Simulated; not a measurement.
# CH4ClFO2Si: a short trajectory

What does CH4ClFO2Si do in its first 10 fs with a Langevin thermostat, with the temperature set to 1000 K?

Program: an electronic-structure code, Gaussian basis. Level of theory: revPBE/6-31G*. These are calculated values, not measurements.

**1. The geometry**

An earlier PBE0-D4 in a triple-zeta def2 set relaxation fixed the geometry.

SMILES `CO[Si](O)(F)Cl`, 10 atoms, charge 0, spin multiplicity 1.

Atoms are counted from 1 here; the program's logs count them from 0.

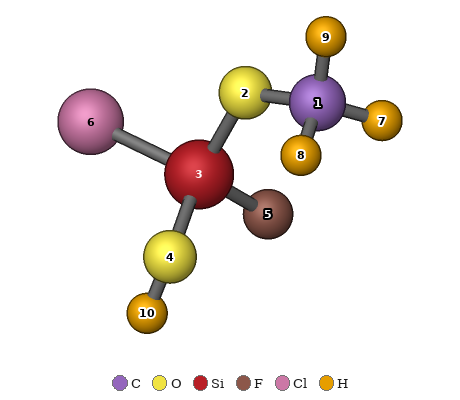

The structure; carbon purple, oxygen yellow, silicon red, fluorine brown, chlorine pink, hydrogen amber; atoms are numbered from 1 in the order of the file.

Geometry (Å):

```mol
CH4ClFO2Si
  3D, bonds by distance, orders not assigned

 10  9  0  0  0  0  0  0  0  0999 V2000
   -1.1853   -1.0041    0.5324 C   0  0
   -0.5097    0.2165    0.7782 O   0  0
    0.7998    0.7360    0.0111 Si  0  0
    0.5556    0.6393   -1.5874 O   0  0
    2.0749   -0.1315    0.3861 F   0  0
    1.1806    2.6246    0.6303 Cl  0  0
   -0.5805   -1.8547    0.8579 H   0  0
   -1.4226   -1.1154   -0.5287 H   0  0
   -2.1124   -0.9901    1.1052 H   0  0
    1.2826    0.8282   -2.1821 H   0  0
  1  2  8  0
  2  3  8  0
  3  4  8  0
  3  5  8  0
  3  6  8  0
  1  7  8  0
  1  8  8  0
  1  9  8  0
  4 10  8  0
M  END
```

**2. Dynamics**

Contents of in.yaml:

```yaml
crystal:
  periodic: [false, false, false]
  atoms:
    - {symbol: C, position_ang: [-1.185316, -1.004072, 0.532363]}
    - {symbol: O, position_ang: [-0.509739, 0.216533, 0.778169]}
    - {symbol: Si, position_ang: [0.799839, 0.736015, 0.011060]}
    - {symbol: O, position_ang: [0.555644, 0.639267, -1.587387]}
    - {symbol: F, position_ang: [2.074897, -0.131475, 0.386104]}
    - {symbol: Cl, position_ang: [1.180640, 2.624557, 0.630272]}
    - {symbol: H, position_ang: [-0.580458, -1.854722, 0.857941]}
    - {symbol: H, position_ang: [-1.422625, -1.115352, -0.528718]}
    - {symbol: H, position_ang: [-2.112401, -0.990056, 1.105207]}
    - {symbol: H, position_ang: [1.282619, 0.828205, -2.182113]}
basis:
  gaussian: {orbitals: "6-31G*"}
hamiltonian: {xc: {name: revPBE}}
md: {timestep: 0.5 fs, n_steps: 20, ensemble: nvt_langevin, temperature: 1000, initial_velocities: maxwell_boltzmann, friction: 0.01, seed: 932}
```

The run is started by

```
$ dft run in.yaml --threads 4 --pin off --events-out ev --progress --plain --max-ram 10444MiB
```

Output:

```text
Functional definition: revPBE
  name "revPBE"
  cite "Zhang & Yang, Phys. Rev. Lett. 80, 890 (1998) doi:10.1103/PhysRevLett.80.890"
  cite "Perdew, Burke & Ernzerhof, Phys. Rev. Lett. 77, 3865 (1996) doi:10.1103/PhysRevLett.77.3865"
  parameter kappa = 1.245
  parameter beta = 0.06672455060314922
  exchange = pbe_x(kappa = kappa, mu = beta*pi^2/3)
  correlation = pbe_c(beta = beta)
1174 factors; their error is unknown
mean field evaluation 1: about -28300.7487 eV, gradient 7.5e1 eV
mean field evaluation 2: about -28275.0310 eV, gradient 1.4e2 eV
mean field evaluation 4: about -28310.6098 eV, gradient 7.6e0 eV
mean field evaluation 8: about -28310.7003 eV, gradient 2.0e-1 eV
mean field evaluation 16: about -28310.6231 eV, gradient 1.4e-4 eV
mean field -28310.62306084 eV, -1040.3962078564 hartree, gradient 2.1e-5 eV, S^2 0.000000; 0 other end points of the search recorded, 0 dependent functions left out
the calculation of the forces begins
reference -28310.62310117 eV, -1040.3962093384 hartree; 33, 33 occupied and 73, 73 virtual orbitals, 1174 factors
md step     0: t =     0.00 fs  T =   900.0 K  F+E_penalty+E_count = -28310.62306084 eV  E_kin = 1.163340 eV  (28 SCF iters)
these checks for a lower state are left out or cut short: starts, cluster_reference, orbital_swaps, neighbouring_geometries, increment
1174 factors; their error is unknown
mean field -28310.61341633 eV, -1040.3958534270 hartree, gradient 1.3e-5 eV, S^2 0.000000; 0 other end points of the search recorded, 0 dependent functions left out
the calculation of the forces begins
reference -28310.61345662 eV, -1040.3958549078 hartree; 33, 33 occupied and 73, 73 virtual orbitals, 1174 factors
md step     1: t =     0.50 fs  T =   901.0 K  F+E_penalty+E_count = -28310.61341633 eV  E_kin = 1.164673 eV  (29 SCF iters)
these checks for a lower state are left out or cut short: starts, cluster_reference, orbital_swaps, neighbouring_geometries, increment
1174 factors; their error is unknown
mean field evaluation 32: about -28310.5835 eV, gradient 1.4e-5 eV
mean field -28310.58346083 eV, -1040.3947525827 hartree, gradient 1.4e-5 eV, S^2 0.000000; 0 other end points of the search recorded, 0 dependent functions left out
the calculation of the forces begins
reference -28310.58350112 eV, -1040.3947540633 hartree; 33, 33 occupied and 73, 73 virtual orbitals, 1174 factors
md step     2: t =     1.00 fs  T =   890.6 K  F+E_penalty+E_count = -28310.58346083 eV  E_kin = 1.151151 eV  (29 SCF iters)
these checks for a lower state are left out or cut short: starts, cluster_reference, orbital_swaps, neighbouring_geometries, increment
1174 factors; their error is unknown
mean field -28310.54212301 eV, -1040.3932334459 hartree, gradient 1.6e-5 eV, S^2 0.000000; 0 other end points of the search recorded, 0 dependent functions left out
the calculation of the forces begins
reference -28310.54216332 eV, -1040.3932349272 hartree; 33, 33 occupied and 73, 73 virtual orbitals, 1174 factors
md step     3: t =     1.50 fs  T =   841.0 K  F+E_penalty+E_count = -28310.54212301 eV  E_kin = 1.087086 eV  (30 SCF iters)
these checks for a lower state are left out or cut short: starts, cluster_reference, orbital_swaps, neighbouring_geometries, increment
1174 factors; their error is unknown
mean field -28310.50031362 eV, -1040.3916969794 hartree, gradient 1.6e-5 eV, S^2 0.000000; 0 other end points of the search recorded, 0 dependent functions left out
the calculation of the forces begins
reference -28310.50035397 eV, -1040.3916984620 hartree; 33, 33 occupied and 73, 73 virtual orbitals, 1174 factors
md step     4: t =     2.00 fs  T =   777.6 K  F+E_penalty+E_count = -28310.50031362 eV  E_kin = 1.005110 eV  (31 SCF iters)
these checks for a lower state are left out or cut short: starts, cluster_reference, orbital_swaps, neighbouring_geometries, increment
1174 factors; their error is unknown
mean field -28310.46144668 eV, -1040.3902686456 hartree, gradient 1.7e-5 eV, S^2 0.000000; 0 other end points of the search recorded, 0 dependent functions left out
the calculation of the forces begins
reference -28310.46148707 eV, -1040.3902701298 hartree; 33, 33 occupied and 73, 73 virtual orbitals, 1174 factors
md step     5: t =     2.50 fs  T =   815.7 K  F+E_penalty+E_count = -28310.46144668 eV  E_kin = 1.054381 eV  (31 SCF iters)
these checks for a lower state are left out or cut short: starts, cluster_reference, orbital_swaps, neighbouring_geometries, increment
1174 factors; their error is unknown
mean field -28310.42153678 eV, -1040.3888019836 hartree, gradient 1.8e-5 eV, S^2 0.000000; 0 other end points of the search recorded, 0 dependent functions left out
the calculation of the forces begins
reference -28310.42157721 eV, -1040.3888034693 hartree; 33, 33 occupied and 73, 73 virtual orbitals, 1174 factors
md step     6: t =     3.00 fs  T =   844.8 K  F+E_penalty+E_count = -28310.42153678 eV  E_kin = 1.091953 eV  (31 SCF iters)
these checks for a lower state are left out or cut short: starts, cluster_reference, orbital_swaps, neighbouring_geometries, increment
1174 factors; their error is unknown
mean field evaluation 64: about -28310.3791 eV, gradient 5.0e-5 eV
mean field -28310.37906043 eV, -1040.3872410067 hartree, gradient 1.8e-5 eV, S^2 0.000000; 0 other end points of the search recorded, 0 dependent functions left out
the calculation of the forces begins
reference -28310.37910089 eV, -1040.3872424937 hartree; 33, 33 occupied and 73, 73 virtual orbitals, 1174 factors
md step     7: t =     3.50 fs  T =   823.2 K  F+E_penalty+E_count = -28310.37906043 eV  E_kin = 1.064097 eV  (31 SCF iters)
these checks for a lower state are left out or cut short: starts, cluster_reference, orbital_swaps, neighbouring_geometries, increment
1174 factors; their error is unknown
mean field -28310.33740583 eV, -1040.3857102284 hartree, gradient 1.9e-5 eV, S^2 0.000000; 0 other end points of the search recorded, 0 dependent functions left out
the calculation of the forces begins
reference -28310.33744633 eV, -1040.3857117166 hartree; 33, 33 occupied and 73, 73 virtual orbitals, 1174 factors
md step     8: t =     4.00 fs  T =   800.1 K  F+E_penalty+E_count = -28310.33740583 eV  E_kin = 1.034217 eV  (30 SCF iters)
these checks for a lower state are left out or cut short: starts, cluster_reference, orbital_swaps, neighbouring_geometries, increment
1174 factors; their error is unknown
mean field -28310.30034039 eV, -1040.3843480984 hartree, gradient 1.9e-5 eV, S^2 0.000000; 0 other end points of the search recorded, 0 dependent functions left out
the calculation of the forces begins
reference -28310.30038091 eV, -1040.3843495877 hartree; 33, 33 occupied and 73, 73 virtual orbitals, 1174 factors
md step     9: t =     4.50 fs  T =   740.0 K  F+E_penalty+E_count = -28310.30034039 eV  E_kin = 0.956482 eV  (30 SCF iters)
these checks for a lower state are left out or cut short: starts, cluster_reference, orbital_swaps, neighbouring_geometries, increment
1174 factors; their error is unknown
mean field -28310.26814081 eV, -1040.3831647857 hartree, gradient 1.9e-5 eV, S^2 0.000000; 0 other end points of the search recorded, 0 dependent functions left out
the calculation of the forces begins
reference -28310.26818135 eV, -1040.3831662757 hartree; 33, 33 occupied and 73, 73 virtual orbitals, 1174 factors
md step    10: t =     5.00 fs  T =   732.9 K  F+E_penalty+E_count = -28310.26814081 eV  E_kin = 0.947345 eV  (29 SCF iters)
these checks for a lower state are left out or cut short: starts, cluster_reference, orbital_swaps, neighbouring_geometries, increment
1174 factors; their error is unknown
mean field -28310.23848470 eV, -1040.3820749440 hartree, gradient 2.0e-5 eV, S^2 0.000000; 0 other end points of the search recorded, 0 dependent functions left out
the calculation of the forces begins
reference -28310.23852526 eV, -1040.3820764344 hartree; 33, 33 occupied and 73, 73 virtual orbitals, 1174 factors
md step    11: t =     5.50 fs  T =   750.1 K  F+E_penalty+E_count = -28310.23848470 eV  E_kin = 0.969604 eV  (31 SCF iters)
these checks for a lower state are left out or cut short: starts, cluster_reference, orbital_swaps, neighbouring_geometries, increment
1174 factors; their error is unknown
mean field evaluation 96: about -28310.2890 eV, gradient 1.0e0 eV
mean field -28310.21287026 eV, -1040.3811336306 hartree, gradient 2.0e-5 eV, S^2 0.000000; 0 other end points of the search recorded, 0 dependent functions left out
the calculation of the forces begins
reference -28310.21291082 eV, -1040.3811351211 hartree; 33, 33 occupied and 73, 73 virtual orbitals, 1174 factors
md step    12: t =     6.00 fs  T =   743.2 K  F+E_penalty+E_count = -28310.21287026 eV  E_kin = 0.960700 eV  (31 SCF iters)
these checks for a lower state are left out or cut short: starts, cluster_reference, orbital_swaps, neighbouring_geometries, increment
1174 factors; their error is unknown
mean field -28310.19347347 eV, -1040.3804208117 hartree, gradient 2.0e-5 eV, S^2 0.000000; 0 other end points of the search recorded, 0 dependent functions left out
the calculation of the forces begins
reference -28310.19351402 eV, -1040.3804223019 hartree; 33, 33 occupied and 73, 73 virtual orbitals, 1174 factors
md step    13: t =     6.50 fs  T =   729.1 K  F+E_penalty+E_count = -28310.19347347 eV  E_kin = 0.942495 eV  (30 SCF iters)
these checks for a lower state are left out or cut short: starts, cluster_reference, orbital_swaps, neighbouring_geometries, increment
1174 factors; their error is unknown
mean field -28310.18087086 eV, -1040.3799576743 hartree, gradient 2.1e-5 eV, S^2 0.000000; 0 other end points of the search recorded, 0 dependent functions left out
the calculation of the forces begins
reference -28310.18091140 eV, -1040.3799591640 hartree; 33, 33 occupied and 73, 73 virtual orbitals, 1174 factors
md step    14: t =     7.00 fs  T =   724.8 K  F+E_penalty+E_count = -28310.18087086 eV  E_kin = 0.936835 eV  (30 SCF iters)
these checks for a lower state are left out or cut short: starts, cluster_reference, orbital_swaps, neighbouring_geometries, increment
1174 factors; their error is unknown
mean field -28310.17918830 eV, -1040.3798958415 hartree, gradient 2.1e-5 eV, S^2 0.000000; 0 other end points of the search recorded, 0 dependent functions left out
the calculation of the forces begins
reference -28310.17922882 eV, -1040.3798973304 hartree; 33, 33 occupied and 73, 73 virtual orbitals, 1174 factors
md step    15: t =     7.50 fs  T =   734.5 K  F+E_penalty+E_count = -28310.17918830 eV  E_kin = 0.949454 eV  (30 SCF iters)
these checks for a lower state are left out or cut short: starts, cluster_reference, orbital_swaps, neighbouring_geometries, increment
1174 factors; their error is unknown
mean field evaluation 128: about -28310.1901 eV, gradient 7.9e-4 eV
mean field -28310.19010655 eV, -1040.3802970798 hartree, gradient 2.1e-5 eV, S^2 0.000000; 0 other end points of the search recorded, 0 dependent functions left out
the calculation of the forces begins
reference -28310.19014704 eV, -1040.3802985676 hartree; 33, 33 occupied and 73, 73 virtual orbitals, 1174 factors
md step    16: t =     8.00 fs  T =   722.6 K  F+E_penalty+E_count = -28310.19010655 eV  E_kin = 0.933991 eV  (30 SCF iters)
these checks for a lower state are left out or cut short: starts, cluster_reference, orbital_swaps, neighbouring_geometries, increment
1174 factors; their error is unknown
mean field -28310.21009143 eV, -1040.3810315104 hartree, gradient 2.0e-5 eV, S^2 0.000000; 0 other end points of the search recorded, 0 dependent functions left out
the calculation of the forces begins
reference -28310.21013187 eV, -1040.3810329968 hartree; 33, 33 occupied and 73, 73 virtual orbitals, 1174 factors
md step    17: t =     8.50 fs  T =   762.1 K  F+E_penalty+E_count = -28310.21009143 eV  E_kin = 0.985121 eV  (31 SCF iters)
these checks for a lower state are left out or cut short: starts, cluster_reference, orbital_swaps, neighbouring_geometries, increment
1174 factors; their error is unknown
mean field -28310.23098197 eV, -1040.3817992238 hartree, gradient 1.9e-5 eV, S^2 0.000000; 0 other end points of the search recorded, 0 dependent functions left out
the calculation of the forces begins
reference -28310.23102237 eV, -1040.3818007083 hartree; 33, 33 occupied and 73, 73 virtual orbitals, 1174 factors
1174 factors; their error is unknown
mean field evaluation 160: about -28310.2310 eV, gradient 3.3e-3 eV
mean field -28310.23098197 eV, -1040.3817992238 hartree, gradient 1.9e-5 eV, S^2 0.000000; 1 other end points of the search recorded, 0 dependent functions left out
the calculation of the forces begins
reference -28310.23102237 eV, -1040.3818007083 hartree; 33, 33 occupied and 73, 73 virtual orbitals, 1174 factors
md step    18: t =     9.00 fs  T =   801.6 K  F+E_penalty+E_count = -28310.23098197 eV  E_kin = 1.036129 eV  (28 SCF iters)
these checks for a lower state are left out or cut short: starts, cluster_reference, orbital_swaps, neighbouring_geometries, increment
1174 factors; their error is unknown
mean field -28310.24479965 eV, -1040.3823070140 hartree, gradient 2.2e-5 eV, S^2 0.000000; 0 other end points of the search recorded, 0 dependent functions left out
the calculation of the forces begins
reference -28310.24484000 eV, -1040.3823084970 hartree; 33, 33 occupied and 73, 73 virtual orbitals, 1174 factors
md step    19: t =     9.50 fs  T =   800.1 K  F+E_penalty+E_count = -28310.24479965 eV  E_kin = 1.034166 eV  (30 SCF iters)
these checks for a lower state are left out or cut short: starts, cluster_reference, orbital_swaps, neighbouring_geometries, increment
1174 factors; their error is unknown
mean field -28310.25110837 eV, -1040.3825388552 hartree, gradient 2.2e-5 eV, S^2 0.000000; 0 other end points of the search recorded, 0 dependent functions left out
the calculation of the forces begins
reference -28310.25114870 eV, -1040.3825403374 hartree; 33, 33 occupied and 73, 73 virtual orbitals, 1174 factors
1174 factors; their error is unknown
mean field evaluation 192: about -28310.2511 eV, gradient 1.2e-2 eV
mean field -28310.25110837 eV, -1040.3825388552 hartree, gradient 2.2e-5 eV, S^2 0.000000; 1 other end points of the search recorded, 0 dependent functions left out
the calculation of the forces begins
reference -28310.25114870 eV, -1040.3825403374 hartree; 33, 33 occupied and 73, 73 virtual orbitals, 1174 factors
md step    20: t =    10.00 fs  T =   847.0 K  F+E_penalty+E_count = -28310.25110837 eV  E_kin = 1.094853 eV  (29 SCF iters)
Total energy: -28310.25114870 eV, -1040.3825403374 hartree
Atom 0 at    -1.153460    -1.125768     0.441114 Å, force    -0.334187     1.964824     2.645312 eV/Å
Atom 1 at    -0.558146     0.263565     0.851285 Å, force     0.085383    -1.959687    -0.981761 eV/Å
Atom 2 at     0.777211     0.759596     0.002118 Å, force     1.364813    -1.314907     2.129491 eV/Å
Atom 3 at     0.436378     0.555665    -1.561939 Å, force    -0.704690     0.058495    -1.012613 eV/Å
Atom 4 at     2.205157    -0.089458     0.339469 Å, force    -1.569548     0.715479    -0.415034 eV/Å
Atom 5 at     1.214416     2.637813     0.654416 Å, force    -0.042739     0.538374    -0.016440 eV/Å
Atom 6 at    -0.646126    -1.967966     0.921450 Å, force     0.599840     0.103841     0.109681 eV/Å
Atom 7 at    -1.317568    -1.321975    -0.591900 Å, force     0.176581     0.369793    -1.397823 eV/Å
Atom 8 at    -2.108893    -0.991501     0.963000 Å, force    -0.326893    -0.432185    -0.233420 eV/Å
Atom 9 at     1.226348     0.510940    -2.100390 Å, force     0.751439    -0.044029    -0.827392 eV/Å
Dipole moment:    -0.131076    -0.441709    -0.406327 e Å
```

It took 26 s on 4 threads of Arm Neoverse V1, shared host.

**3. Frames and traces**

Step by step, with energies from the first frame:

```
time (fs)  T (K)  potential (meV)  C1–O2 (Å)
      0.0    900              0.0      1.417
      0.5    901              9.6      1.425
      1.0    891             39.6      1.434
      1.5    841             80.9      1.443
      2.0    778            122.7      1.452
      2.5    816            161.6      1.461
      3.0    845            201.5      1.470
      3.5    823            244.0      1.480
      4.0    800            285.7      1.489
      4.5    740            322.7      1.497
      5.0    733            354.9      1.506
      5.5    750            384.6      1.514
      6.0    743            410.2      1.522
      6.5    729            429.6      1.530
      7.0    725            442.2      1.537
      7.5    735            443.9      1.544
      8.0    723            433.0      1.550
      8.5    762            413.0      1.556
      9.0    802            392.1      1.560
      9.5    800            378.3      1.564
     10.0    847            372.0      1.566
```

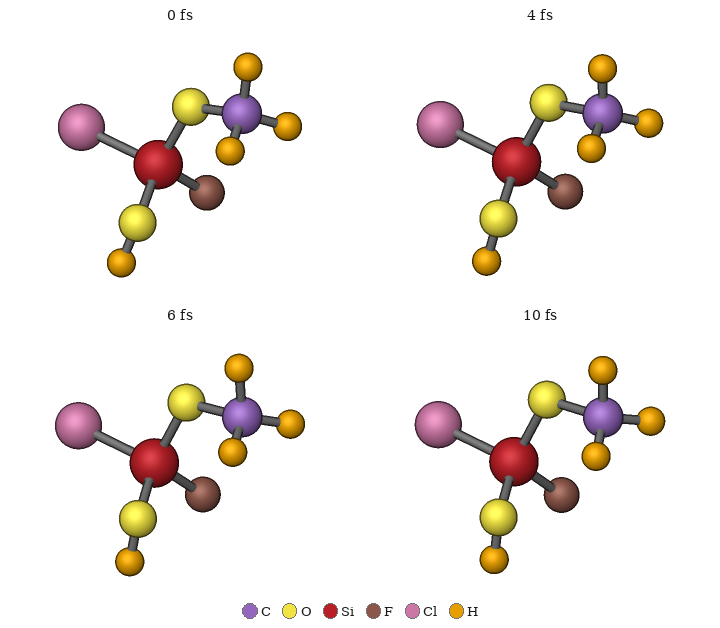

Four frames; sticks are those of the first frame.

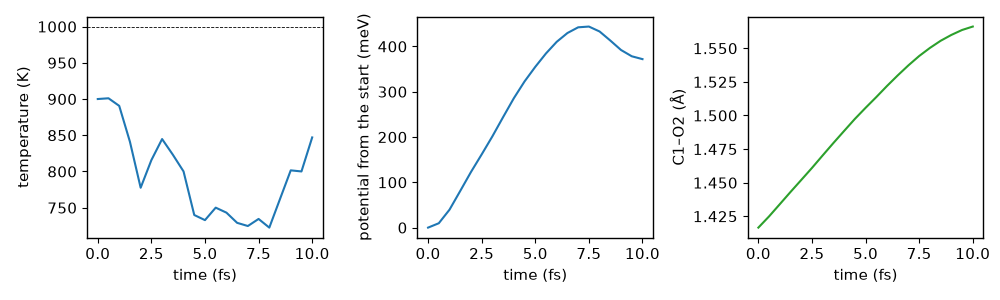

Temperature (the set value dashed), potential energy and the bond that swings most.

Positions (Å) and forces (eV/Å) at 10.0 fs:

```xyz
10

C    -1.153   -1.126    0.441   -0.334    1.965    2.645
O    -0.558    0.264    0.851    0.085   -1.960   -0.982
Si    0.777    0.760    0.002    1.365   -1.315    2.129
O     0.436    0.556   -1.562   -0.705    0.058   -1.013
F     2.205   -0.089    0.339   -1.570    0.715   -0.415
Cl    1.214    2.638    0.654   -0.043    0.538   -0.016
H    -0.646   -1.968    0.921    0.600    0.104    0.110
H    -1.318   -1.322   -0.592    0.177    0.370   -1.398
H    -2.109   -0.992    0.963   -0.327   -0.432   -0.233
H     1.226    0.511   -2.100    0.751   -0.044   -0.827
```

**4. Results**

| quantity | value |
| --- | --- |
| length | 20 steps of 0.5 fs |
| temperature, first and last frame | 900, 847 K |
| temperature, second half | mean 759 K, from 723 to 847 K |
| swing of the potential | 444 meV |
| range of C1–O2 | 1.417 to 1.566 Å |

In words: From 900 K at the start the temperature swings between 723 and 901 K: with 10 atoms it has no steady value yet; energy flows between kinetic and potential parts, and any thermostat adds or takes heat. C1–O2 swings most, by 0.15 Å; no bond breaks. A run of 10 fs gives no averages.
